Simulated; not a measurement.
# SrHfO₃ seen along its three axes

SrHfO₃, tetragonal, space group P4/mbm (No. 127), a = 5.720 Å and c = 4.142 Å. The picture shows the structure after relaxing cell and atoms with PBEsol.

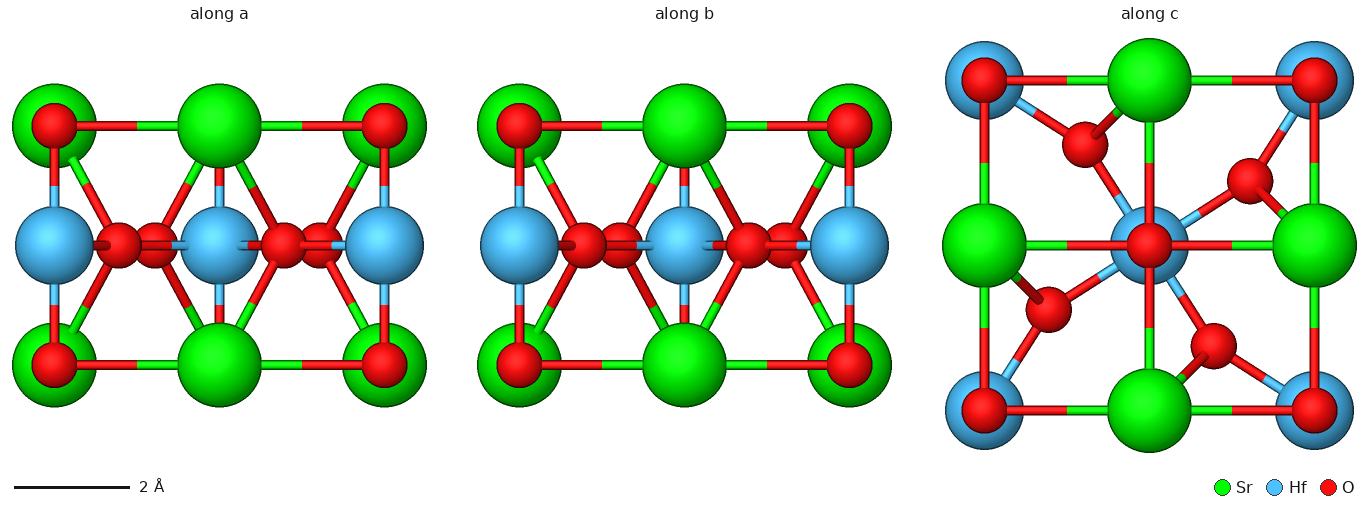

Down c the outline of the cell is a square, 5.72 Å on a side. The other two views show the cell's height c = 4.14 Å.

Atoms that lie behind one another merge in such a view: the 27 balls drawn show at 13 places down a, 13 places down b and 13 places down c.

The run says nothing on whether this crystal structure is the stable one.

Cost of the run (cell relaxation, PBEsol, SrHfO3, 10 atoms, k-mesh 4×4×6, cutoff 600 eV): 5.7 s of wall time on 4 threads of AMD EPYC 9R45 (Zen 5), shared host.
